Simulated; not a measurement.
# NiBi: structure and electronic properties, part 2 of 4

Aim: for NiBi, find the equilibrium cell and see whether it has a gap, which orbitals make up the states near it and how charge is shared.

DFT r2SCAN, scalar-relativistic, plane waves, PAW. Earlier steps stand in the parts before.

## 3. Coarse relaxation

Contents of input.yaml:

```yaml
crystal:
  lattice:
    - [1.69365, -4.70395, 0.0]
    - [1.69365, 4.70395, 0.0]
    - [0.0, 0.0, 3.7587]
  atoms:
    - { symbol: Ni, position: [0.5788, 0.4212, 0.25] }
    - { symbol: Ni, position: [0.4212, 0.5788, 0.75] }
    - { symbol: Bi, position: [0.8586, 0.1414, 0.25] }
    - { symbol: Bi, position: [0.1414, 0.8586, 0.75] }
basis:
  ecutwfc: 500
kpoints:
  mp_grid: { grid: [6, 6, 6] }
hamiltonian:
  xc: r2scan
scf:
  occupations: { method: gaussian, width: 0.1 }
output:
  forces: true
  stress: true
  eigenvalues: true
relax:
  adjacent_minimum: "off"
  f_tol: 0.05
  max_steps: 80
  cell: { stress_tol: 0.5 }
```

Started as:

```bash
> dft run input.yaml --threads 1 --pin off --max-ram 2560MiB --backend cpu --events-out ev --progress --plain --runs-dir out
```

The log of the run:

```text
Warning: RAYON_NUM_THREADS=1 ignored (pool sized by the plan → 1); use --threads N
Engine: dft, aarch64-unknown-linux-gnu
Pseudopotentials: kind: paw
Pseudopotential: Ni, paw, valence charge 18, recommended cutoff 500 eV (meta_gga), Ni.paw
Pseudopotential: Bi, paw, valence charge 15, recommended cutoff 500 eV (meta_gga), Bi.paw
Functional definition: r2SCAN
  parameter k0 = 0.174
  parameter k1 = 0.065
  parameter a1 = 4.9479
  exchange = r2scan_x(k0 = k0, k1 = k1, a1 = a1)
  correlation = r2scan_c
Crystal: 4 atoms, lattice volume = 59.890 Å³
Basis set: ecut = 500 eV, 1523 PW (Γ), exchange–correlation on 160×160×120 points (64 copies of the dense FFT grid, shifted against one another)
Bands: 40, of which v1, the nominal top of the filled ones, is band 33 counted from 1 (32 counted from 0)
Symmetry: 8 space group operations
Space group: Cmcm (ITA 63), of the structure as read, at distance tolerance 3.9e-5 Å
k-points: 52 of 216
Non-local potential: Ni, projectors of the file, l = 0: 3, l = 1: 2, l = 2: 3, l = 3: 1
Non-local potential: Bi, projectors of the file, l = 0: 2, l = 1: 2, l = 2: 2, l = 3: 2
PAW form: soft (Blöchl's): semilocal exchange-correlation on the pseudo side does not see the compensation charge
PAW frozen core: Ni, regenerated for the run's functional (the file was generated under x = pbe(κ = 0.804, μ = 0.2195149727645171), c = pbe(β = 0.06672455060314922))
PAW frozen core: Bi, regenerated for the run's functional (the file was generated under x = pbe(κ = 0.804, μ = 0.2195149727645171), c = pbe(β = 0.06672455060314922))
PAW one-centre angular grid: Ni, 590 points (default); XC on 160 Gauss nodes
PAW one-centre angular grid: Bi, 590 points (default); XC on 160 Gauss nodes
Initial density: superposition of atomic densities (neutral atoms: chi_scale 0, normalization atom), corrected by the library's trained network
Initial wavefunctions: pseudopotential atomic-orbital guess
Functional: x = r2scan, c = r2scan; τ floored in thin density (d = 2e-4 eV/Å³)
SCF iter   1: F=—  HF=-36510.499951 eV  |F-HF|=—  |Δ(HF+E_count)|=         —  Δρ=3.10e-2  dr2=4.28e-1  dr2_τ=1.41e-1  ethr=1.77e-3  ⟨swp⟩=6.8  Hψ=8436  notcnv=0  defer=13
preconditioner: auto → Kerker (q_TF=auto, 2.773 Å⁻¹)  [metal: Δε(μ)=0.053 eV  Ē_g=17.300 eV  σ=0.100 eV  W_gap=0.29  n_scr=26 (ndim 8)  ℏωp=33.9 eV  f_vac=0.000  D(μ)=1.45/eV (n_scr^D=8)]
SCF iter   2: F=—  HF=-36510.725821 eV  |F-HF|=—  |Δ(HF+E_count)|=   2.26e-1  Δρ=2.10e-2  dr2=1.39e-1  dr2_τ=2.97e-3  ethr=6.48e-4  ⟨swp⟩=2.9  Hψ=3700  notcnv=0  defer=98
preconditioner: auto → Resta (q_TF=auto, 2.773 Å⁻¹)  ε∞=4.9  [insulator: Δε(μ)=0.100 eV  Ē_g=17.264 eV  σ=0.100 eV  W_gap=0.52  n_scr=26 (ndim 8)  ℏωp=33.9 eV  f_vac=0.000  D(μ)=1.94/eV (n_scr^D=12)  ε∞_Penn≈4.9]
SCF iter   3: F=—  HF=-36510.700008 eV  |F-HF|=—  |Δ(HF+E_count)|=   2.58e-2  Δρ=8.59e-3  dr2=3.47e-2  dr2_τ=1.47e-4  ethr=2.11e-4  ⟨swp⟩=2.2  Hψ=2954  notcnv=0  defer=98
SCF iter   4: F=—  HF=-36510.696561 eV  |F-HF|=—  |Δ(HF+E_count)|=   3.45e-3  Δρ=2.59e-3  dr2=1.80e-3  dr2_τ=2.83e-5  ethr=5.26e-5  ⟨swp⟩=1.5  Hψ=2779  notcnv=0  defer=98
SCF iter   5: F=—  HF=-36510.696946 eV  |F-HF|=—  |Δ(HF+E_count)|=   3.85e-4  Δρ=1.12e-3  dr2=4.16e-4  dr2_τ=5.31e-6  ethr=2.72e-6  ⟨swp⟩=2.0  Hψ=3300  notcnv=0  defer=98
SCF iter   6: F=—  HF=-36510.697097 eV  |F-HF|=—  |Δ(HF+E_count)|=   1.51e-4  Δρ=5.49e-4  dr2=1.15e-4  dr2_τ=1.00e-6  ethr=6.31e-7  ⟨swp⟩=2.0  Hψ=2887  notcnv=0  defer=98
SCF iter   7: F=—  HF=-36510.697121 eV  |F-HF|=—  |Δ(HF+E_count)|=   2.42e-5  Δρ=4.79e-4  dr2=8.48e-5  dr2_τ=5.94e-7  ethr=1.74e-7  ⟨swp⟩=1.0  Hψ=1984  notcnv=0  defer=98
SCF iter   8: F=—  HF=-36510.697121 eV  |F-HF|=—  |Δ(HF+E_count)|=   5.99e-7  Δρ=1.47e-4  dr2=7.49e-6  dr2_τ=6.21e-8  ethr=1.29e-7  ⟨swp⟩=1.0  Hψ=1983  notcnv=0  defer=98
SCF iter   9: F=—  HF=-36510.697121 eV  |F-HF|=—  |Δ(HF+E_count)|=   1.35e-7  Δρ=2.87e-5  dr2=2.98e-7  dr2_τ=3.96e-9  ethr=1.13e-8  ⟨swp⟩=2.2  Hψ=2664  notcnv=0  defer=98
SCF iter  10: F=-36510.697121 eV  HF=-36510.697121 eV  |F-HF|=6.10e-9  |Δ(HF+E_count)|=   2.71e-8  Δρ=5.15e-6  dr2=1.03e-8  dr2_τ=3.92e-11  ethr=1.52e-10  ⟨swp⟩=10.5  Hψ=11189  notcnv=0
SCF 1 converged in 10 iterations: F = -36510.697121 eV  dr2 = 1.03e-8
relax step   1: F+E_penalty+E_count = -36510.69712131 eV  Δ(F+E_penalty+E_count) = +0.000e0 eV  max|allowed force component| = 2.627e-1 eV/Å  Δτ_max = 0.0000 Å  P = +38.554 GPa  Ω = 59.890 Å³  (10 SCF iters, dr2 threshold 1.00e-7 eV, accepted)
Crystal: 4 atoms, lattice volume = 67.853 Å³
Basis set: ecut = 500 eV, 1733 PW (Γ), exchange–correlation on 160×160×120 points (64 copies of the dense FFT grid, shifted against one another)
Initial density: handed on by an earlier stage of this run
Initial wavefunctions: those handed on with the density
iter 1 solved again at ethr=5.21e-4 eV; its pass at ethr=3.10e-3 eV (dr2=3.44e-1 eV) is discarded
SCF iter   1: F=—  HF=-36510.856045 eV  |F-HF|=—  |Δ(HF+E_count)|=         —  Δρ=1.78e-2  dr2=3.61e-1  dr2_τ=5.96e-1  ethr=5.21e-4  ⟨swp⟩=1.8  Hψ=13242  notcnv=0
preconditioner: auto → Kerker (q_TF=auto, 2.716 Å⁻¹)  [metal: Δε(μ)=0.035 eV  Ē_g=16.475 eV  σ=0.100 eV  W_gap=0.19  n_scr=26 (ndim 8)  ℏωp=31.9 eV  f_vac=0.000  D(μ)=2.16/eV (n_scr^D=12)]
SCF iter   2: F=—  HF=-36511.896287 eV  |F-HF|=—  |Δ(HF+E_count)|=    1.04e0  Δρ=8.61e-3  dr2=4.32e-2  dr2_τ=6.48e-4  ethr=5.21e-4  ⟨swp⟩=3.9  Hψ=4256  notcnv=0
SCF iter   3: F=—  HF=-36511.891656 eV  |F-HF|=—  |Δ(HF+E_count)|=   4.63e-3  Δρ=8.44e-3  dr2=7.95e-2  dr2_τ=1.80e-4  ethr=6.54e-5  ⟨swp⟩=2.1  Hψ=4058  notcnv=0  defer=2
SCF iter   4: F=—  HF=-36511.893298 eV  |F-HF|=—  |Δ(HF+E_count)|=   1.64e-3  Δρ=1.63e-2  dr2=1.16e-1  dr2_τ=4.25e-4  ethr=6.54e-5  ⟨swp⟩=2.2  Hψ=3138  notcnv=0  defer=11
SCF iter   5: F=—  HF=-36511.888478 eV  |F-HF|=—  |Δ(HF+E_count)|=   4.82e-3  Δρ=1.17e-2  dr2=5.92e-2  dr2_τ=3.38e-4  ethr=6.54e-5  ⟨swp⟩=1.0  Hψ=2455  notcnv=0  defer=12
SCF iter   6: F=—  HF=-36511.884468 eV  |F-HF|=—  |Δ(HF+E_count)|=   4.01e-3  Δρ=4.35e-3  dr2=8.28e-3  dr2_τ=4.48e-5  ethr=6.54e-5  ⟨swp⟩=1.6  Hψ=2060  notcnv=0  defer=12
SCF iter   7: F=—  HF=-36511.883940 eV  |F-HF|=—  |Δ(HF+E_count)|=   5.28e-4  Δρ=2.00e-3  dr2=1.84e-3  dr2_τ=7.80e-6  ethr=1.25e-5  ⟨swp⟩=1.2  Hψ=2019  notcnv=0  defer=12
SCF iter   8: F=—  HF=-36511.883828 eV  |F-HF|=—  |Δ(HF+E_count)|=   1.12e-4  Δρ=1.75e-4  dr2=1.94e-5  dr2_τ=6.13e-7  ethr=2.79e-6  ⟨swp⟩=2.0  Hψ=2871  notcnv=0  defer=12
SCF iter   9: F=—  HF=-36511.883858 eV  |F-HF|=—  |Δ(HF+E_count)|=   3.03e-5  Δρ=9.24e-5  dr2=4.64e-6  dr2_τ=1.17e-8  ethr=2.94e-8  ⟨swp⟩=2.0  Hψ=3595  notcnv=0  defer=12
SCF iter  10: F=-36511.883859 eV  HF=-36511.883859 eV  |F-HF|=1.98e-8  |Δ(HF+E_count)|=   2.88e-7  Δρ=1.07e-5  dr2=7.08e-8  dr2_τ=4.54e-9  ethr=6.06e-10  ⟨swp⟩=9.4  Hψ=12811  notcnv=0
SCF 2 converged in 10 iterations: F = -36511.883859 eV  dr2 = 7.08e-8
relax step   2: F+E_penalty+E_count = -36511.88385863 eV  Δ(F+E_penalty+E_count) = -1.187e0 eV  max|allowed force component| = 7.676e-2 eV/Å  Δτ_max = 0.0142 Å  P = +12.369 GPa  Ω = 67.853 Å³  energy of the carried Pulay correction = -5.198e-3 eV  (10 SCF iters, dr2 threshold 4.00e-7 eV, accepted)
Crystal: 4 atoms, lattice volume = 72.409 Å³
Basis set: ecut = 500 eV, 1835 PW (Γ), exchange–correlation on 160×160×120 points (64 copies of the dense FFT grid, shifted against one another)
iter 1 solved again at ethr=1.56e-4 eV; its pass at ethr=3.10e-3 eV (dr2=1.03e-1 eV) is discarded
SCF iter   1: F=—  HF=-36511.803988 eV  |F-HF|=—  |Δ(HF+E_count)|=         —  Δρ=9.73e-3  dr2=1.11e-1  dr2_τ=1.59e-1  ethr=1.56e-4  ⟨swp⟩=2.0  Hψ=13175  notcnv=0
preconditioner: auto → Kerker (q_TF=auto, 2.686 Å⁻¹)  [metal: Δε(μ)=0.014 eV  Ē_g=16.045 eV  σ=0.100 eV  W_gap=0.08  n_scr=26 (ndim 8)  ℏωp=30.9 eV  f_vac=0.000  D(μ)=2.51/eV (n_scr^D=20)]
SCF iter   2: F=—  HF=-36512.102240 eV  |F-HF|=—  |Δ(HF+E_count)|=   2.98e-1  Δρ=6.26e-3  dr2=1.42e-2  dr2_τ=2.53e-4  ethr=1.56e-4  ⟨swp⟩=3.0  Hψ=3570  notcnv=0
SCF iter   3: F=—  HF=-36512.102235 eV  |F-HF|=—  |Δ(HF+E_count)|=   4.88e-6  Δρ=4.76e-3  dr2=2.62e-2  dr2_τ=3.90e-5  ethr=2.16e-5  ⟨swp⟩=2.7  Hψ=4358  notcnv=0
SCF iter   4: F=—  HF=-36512.101784 eV  |F-HF|=—  |Δ(HF+E_count)|=   4.52e-4  Δρ=7.67e-3  dr2=2.63e-2  dr2_τ=8.11e-5  ethr=2.16e-5  ⟨swp⟩=2.0  Hψ=3001  notcnv=0
SCF iter   5: F=—  HF=-36512.100816 eV  |F-HF|=—  |Δ(HF+E_count)|=   9.68e-4  Δρ=5.06e-3  dr2=1.16e-2  dr2_τ=7.21e-5  ethr=2.16e-5  ⟨swp⟩=1.0  Hψ=2462  notcnv=0
SCF iter   6: F=—  HF=-36512.099895 eV  |F-HF|=—  |Δ(HF+E_count)|=   9.20e-4  Δρ=1.37e-3  dr2=8.40e-4  dr2_τ=5.12e-6  ethr=1.76e-5  ⟨swp⟩=1.1  Hψ=1986  notcnv=0
SCF iter   7: F=—  HF=-36512.099831 eV  |F-HF|=—  |Δ(HF+E_count)|=   6.44e-5  Δρ=2.95e-4  dr2=4.09e-5  dr2_τ=2.17e-7  ethr=1.27e-6  ⟨swp⟩=2.1  Hψ=3305  notcnv=0
SCF iter   8: F=—  HF=-36512.099801 eV  |F-HF|=—  |Δ(HF+E_count)|=   2.98e-5  Δρ=5.71e-5  dr2=2.01e-6  dr2_τ=5.30e-8  ethr=6.19e-8  ⟨swp⟩=2.0  Hψ=2781  notcnv=0
SCF iter   9: F=—  HF=-36512.099802 eV  |F-HF|=—  |Δ(HF+E_count)|=   1.07e-6  Δρ=7.69e-5  dr2=2.99e-6  dr2_τ=7.77e-9  ethr=3.04e-9  ⟨swp⟩=2.0  Hψ=3347  notcnv=0
SCF iter  10: F=-36512.099802 eV  HF=-36512.099802 eV  |F-HF|=5.60e-10  |Δ(HF+E_count)|=   1.65e-7  Δρ=5.59e-6  dr2=2.10e-8  dr2_τ=2.78e-10  ethr=6.06e-10  ⟨swp⟩=8.8  Hψ=12259  notcnv=0
SCF 3 converged in 10 iterations: F = -36512.099802 eV  dr2 = 2.10e-8
relax step   3: F+E_penalty+E_count = -36512.09980228 eV  Δ(F+E_penalty+E_count) = -2.159e-1 eV  max|allowed force component| = 5.687e-2 eV/Å  Δτ_max = 0.0113 Å  P = +3.431 GPa  Ω = 72.409 Å³  energy of the carried Pulay correction = -7.892e-3 eV  (10 SCF iters, dr2 threshold 4.00e-7 eV, accepted)
[... 15 lines left out ...]
relax step   4: F+E_penalty+E_count = -36512.12399900 eV  Δ(F+E_penalty+E_count) = -2.420e-2 eV  max|allowed force component| = 4.223e-2 eV/Å  Δτ_max = 0.0157 Å  P = -0.537 GPa  Ω = 75.137 Å³  energy of the carried Pulay correction = -9.420e-3 eV  (10 SCF iters, dr2 threshold 4.00e-7 eV, accepted)
[... 13 lines left out ...]
relax step   5: F+E_penalty+E_count = -36512.12529124 eV  Δ(F+E_penalty+E_count) = -1.292e-3 eV  max|allowed force component| = 3.156e-2 eV/Å  Δτ_max = 0.0024 Å  P = -0.192 GPa  Ω = 74.903 Å³  energy of the carried Pulay correction = -9.292e-3 eV  (8 SCF iters, dr2 threshold 4.00e-7 eV, accepted)
Initial wavefunctions: pseudopotential atomic-orbital guess (no wavefunctions were taken with the density)
iter 1 solved again at ethr=6.90e-7 eV; its pass at ethr=3.10e-3 eV (dr2=4.55e-4 eV) is discarded
SCF iter   1: F=—  HF=-36512.132040 eV  |F-HF|=—  |Δ(HF+E_count)|=         —  Δρ=1.40e-3  dr2=1.28e-4  dr2_τ=1.56e-4  ethr=6.90e-7  ⟨swp⟩=3.0  Hψ=14109  notcnv=0
preconditioner: auto → Kerker (q_TF=auto, 2.671 Å⁻¹)  [metal: Δε(μ)=0.045 eV  Ē_g=15.820 eV  σ=0.100 eV  W_gap=0.24  n_scr=26 (ndim 8)  ℏωp=30.3 eV  f_vac=0.000  D(μ)=2.50/eV (n_scr^D=20)]
SCF iter   2: F=—  HF=-36512.137858 eV  |F-HF|=—  |Δ(HF+E_count)|=   5.82e-3  Δρ=1.78e-3  dr2=1.47e-3  dr2_τ=1.23e-4  ethr=1.94e-7  ⟨swp⟩=2.0  Hψ=3805  notcnv=0
SCF iter   3: F=—  HF=-36512.140408 eV  |F-HF|=—  |Δ(HF+E_count)|=   2.55e-3  Δρ=2.50e-3  dr2=3.11e-3  dr2_τ=2.46e-5  ethr=1.94e-7  ⟨swp⟩=2.6  Hψ=3903  notcnv=0  recentre
SCF iter   4: F=—  HF=-36512.140253 eV  |F-HF|=—  |Δ(HF+E_count)|=   1.55e-4  Δρ=1.83e-4  dr2=1.48e-5  dr2_τ=2.02e-7  ethr=1.94e-7  ⟨swp⟩=2.1  Hψ=3809  notcnv=0
SCF iter   5: F=—  HF=-36512.140222 eV  |F-HF|=—  |Δ(HF+E_count)|=   3.09e-5  Δρ=7.82e-5  dr2=3.53e-6  dr2_τ=1.16e-7  ethr=2.24e-8  ⟨swp⟩=2.0  Hψ=2663  notcnv=0
SCF iter   6: F=—  HF=-36512.140240 eV  |F-HF|=—  |Δ(HF+E_count)|=   1.84e-5  Δρ=6.18e-6  dr2=3.65e-8  dr2_τ=2.22e-9  ethr=5.35e-9  ⟨swp⟩=1.8  Hψ=2484  notcnv=0
SCF iter   7: F=-36512.140240 eV  HF=-36512.140240 eV  |F-HF|=6.54e-9  |Δ(HF+E_count)|=   4.07e-8  Δρ=1.74e-6  dr2=1.83e-9  dr2_τ=3.34e-10  ethr=6.06e-12  ⟨swp⟩=4.0  Hψ=9869  notcnv=0
SCF 6 converged in 7 iterations: F = -36512.140240 eV  dr2 = 1.83e-9
relax step   6: F+E_penalty+E_count = -36512.14024022 eV  Δ(F+E_penalty+E_count) = -1.495e-2 eV  max|allowed force component| = 3.083e-2 eV/Å  Δτ_max = 0.0000 Å  P = -0.111 GPa  Ω = 74.903 Å³  stress off target by 3.48e-1 GPa  SCF on the basis re-selected at this cell (its energy is not comparable with the rows above)  (7 SCF iters)
basis re-selected at this cell: Δ(F+E_penalty+E_count) = -1.495e-2 eV, ΔP = +0.081 GPa vs the last step (what re-selecting the basis moved, of the pressure what is left beyond the Pulay correction that the steps carried, after the strain that the cell walked since its last selection, with what the two solves' SCF thresholds leave and, on support functions, any second-order correction that the steps lacked; it is no measure of the basis error at this ecutwfc). This SCF's stress stands 3.48e-1 GPa from its target on what of the cell is left free (relax.cell.stress_tol is 5.00e-1 GPa) and its largest allowed force component is 3.08e-2 eV/Å (relax.f_tol is 5.00e-2 eV/Å): within both
SCF converged after 7 iterations
Free energy (F): -36512.140240 eV
Harris-Foulkes:  -36512.140240 eV  (|F-HF|=6.54e-9)
Internal energy: -36512.127732 eV  (E = F + TS)
E sigma→0 (E₀):  -36512.133986 eV
Entropy (-TS):   -0.012509 eV (-3.127 meV/atom)
Fermi energy:    15.371334 eV
--- Per-component energies (eV) ---
  E_band       = -776.490106
  E_kinetic    = 1175.889915
  E_local      = -11245.651417  (includes V_loc(G=0)·N_el)
  E_nonlocal   = 2422.510101
  E_hartree    = 4561.665525
  E_xc         = -437.311684
  E_vxc        = -543.868967  (∫ρ·V_xc dr)
  E_paw        = -24684.878571  (= ΣΔE_a)
  E_vpaw       = -1747.204281  (= ΣTr[D̂ρ^β])
  E_aug_tail   = -0.000093  (compensation charges beyond the density's cutoff)
  E_vtau       = 38.503145  (kinetic-family band-sum trace: ∫τ·v_τ [+ j·A + Jᵃ·Aᵃ] dr)
  E_ewald      = -8305.502465
  E_core_change = 1.150957  (= ΣΔE_core)
  E_smearing   = -0.012509  (= −TS)
  E_closure    = 0.000000  (closes the sum)
  Σ components = -36512.140240   (vs F -36512.140240, Δ=0.00e0)
--- Forces (eV/Å), atoms counted from 1 ---
  atom   1  Ni     0.00000000     0.01277390     0.00000000
  atom   2  Ni    -0.00000000    -0.01277390     0.00000000
  atom   3  Bi     0.00000000    -0.03083419     0.00000000
  atom   4  Bi     0.00000000     0.03083419     0.00000000
  max |Σ_I F_I| component: 0.00e0 eV/Å
--- Stress (GPa, compression-positive) ---
        0.004151       0.000000      -0.000000
        0.000000      -0.348497       0.000000
       -0.000000       0.000000       0.012119
  P = ⅓ Tr σ = -0.1107 GPa (-1.107 kbar)
--- Band table (eV; the first three rows and the last of 52) ---
  k-point 0: bands = ["-91.0590", "-91.0482", "-50.0417", "-50.0410", "-50.0073", "-49.9950", "-49.9841", "-49.9725", "-8.4316", "-8.4074", "-8.3596", "-8.3570", "-8.3332", "-8.3276", "-8.2946", "-8.2867", "-8.2836", "-8.2050", "1.0866", "5.1214", "9.8991", "12.6549", "12.9269", "13.0000", "13.0567", "13.2364", "13.4138", "13.4159", "13.9273", "14.0557", "14.2800", "14.7163", "15.7978", "16.2102", "17.2062", "18.5062", "18.9661", "19.5825", "21.6755", "23.3560"]
  k-point 1: bands = ["-91.0583", "-91.0489", "-50.0437", "-50.0422", "-50.0031", "-49.9942", "-49.9848", "-49.9738", "-8.4323", "-8.3870", "-8.3633", "-8.3480", "-8.3465", "-8.3455", "-8.2851", "-8.2779", "-8.2706", "-8.2188", "1.3396", "4.9545", "10.1683", "11.4661", "12.7701", "12.9750", "12.9765", "13.2324", "13.4621", "13.7641", "13.8013", "13.9970", "14.1851", "14.6211", "16.4469", "16.6359", "16.7958", "17.4296", "19.5729", "20.1035", "21.7127", "24.6458"]
  k-point 2: bands = ["-91.0563", "-91.0509", "-50.0464", "-50.0448", "-49.9940", "-49.9922", "-49.9868", "-49.9779", "-8.4228", "-8.3774", "-8.3680", "-8.3668", "-8.3436", "-8.3219", "-8.2861", "-8.2585", "-8.2546", "-8.2523", "2.0705", "4.2822", "10.6909", "10.8944", "12.5570", "12.7418", "12.8552", "12.8738", "13.0802", "13.4608", "13.9211", "14.0922", "14.1700", "14.4054", "15.5288", "15.9594", "17.9872", "18.0999", "20.4882", "20.7680", "22.7679", "23.1366"]
  k-point 51: bands = ["-91.0536", "-91.0536", "-50.0468", "-50.0468", "-49.9895", "-49.9895", "-49.9848", "-49.9848", "-8.3927", "-8.3927", "-8.3441", "-8.3441", "-8.3210", "-8.3210", "-8.2827", "-8.2827", "-8.2819", "-8.2819", "3.5728", "3.5728", "8.4549", "8.4549", "12.7808", "12.7808", "13.1852", "13.1852", "13.3170", "13.3170", "14.0879", "14.0879", "14.5958", "14.5958", "17.9129", "17.9129", "18.8305", "18.8305", "20.5539", "20.5539", "23.4649", "23.4649"]
--- Relaxed structure (5 steps of the walk, 5 accepted, 1 SCFs on fresh bases) ---
  F+E_penalty+E_count = -36512.14024022 eV   max|allowed force component| = 3.083e-2 eV/Å   (the final SCF, on the basis selected at the relaxed cell)
  cell:  # Å, volume = 74.9035 Å³
    - [1.8598617562165274, -5.006510756171538, -1.581580082266756e-17]
    - [1.8598617562165274, 5.006510756171538, -1.5815800822667553e-17]
    - [-3.5099843859215626e-17, 1.4801877157128402e-33, 4.0221305363500015]
  atoms:
    - { symbol: Ni, position: [0.574762912613631, 0.42523708738636906, 0.25] }
    - { symbol: Ni, position: [0.42523708738636906, 0.574762912613631, 0.7499999999999999] }
    - { symbol: Bi, position: [0.8605866075247849, 0.13941339247521511, 0.25] }
    - { symbol: Bi, position: [0.13941339247521511, 0.8605866075247849, 0.7499999999999999] }
```

Run time: 2.4 min. Hardware: 1 thread of Arm Neoverse V1, shared host; peak memory 0.66 GiB.

Step by step:

| step | energy from step 1 (eV/cell) | largest force component (eV/Å) | pressure (GPa) | volume (Å³) |
| --- | --- | --- | --- | --- |
| 1 | 0.0000 | 0.2627 | 38.55 | 59.89 |
| 2 | -1.1867 | 0.0768 | 12.37 | 67.85 |
| 3 | -1.4027 | 0.0569 | 3.43 | 72.41 |
| 4 | -1.4269 | 0.0422 | -0.54 | 75.14 |
| 5 | -1.4282 | 0.0316 | -0.19 | 74.90 |
| 6 | -1.4431 | 0.0308 | -0.11 | 74.90 |

Step 1 is the start. Step 6 repeats the geometry before it on a plane-wave basis chosen anew for that cell, so its energy need not be comparable with the rows above.

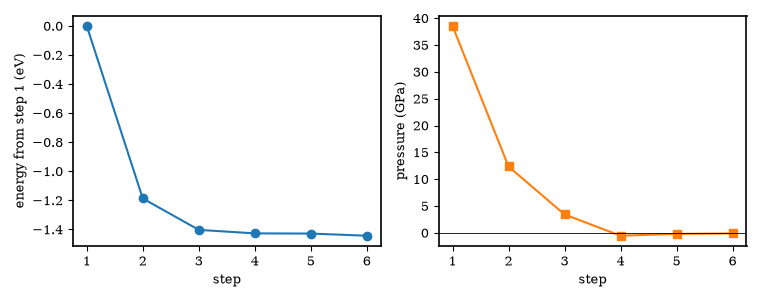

Energy and pressure along the relaxation.

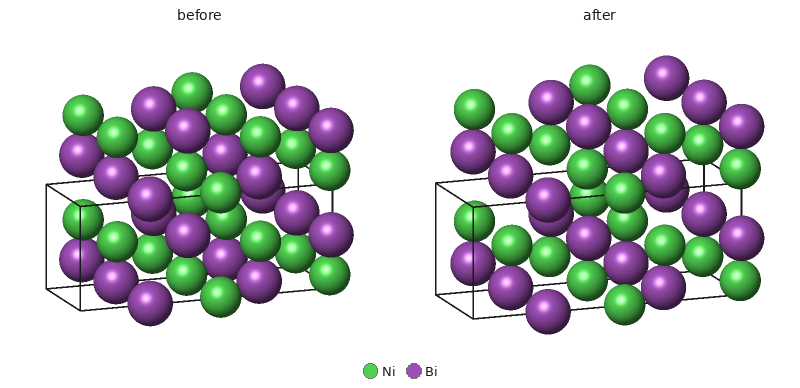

The structure before (left) and after (right) the relaxation, drawn at the same scale.

Lengths and angles in the start's conventional setting:

|  | before | after | change |
| --- | --- | --- | --- |
| a (Å) | 3.387 | 3.720 | +9.8 % |
| b (Å) | 9.408 | 10.013 | +6.4 % |
| c (Å) | 3.759 | 4.022 | +7.0 % |
| volume (Å³/atom) | 14.97 | 18.73 | +25.1 % |
| shortest distance (Å) | 2.394 | 2.507 | +4.7 % |
| space group (0.01 Å) | Cmcm | Cmcm | same |

Forces and stress were held to the start's 8 operations: a distortion of lower symmetry was not tested.

(Continued in part 3 of 4.)
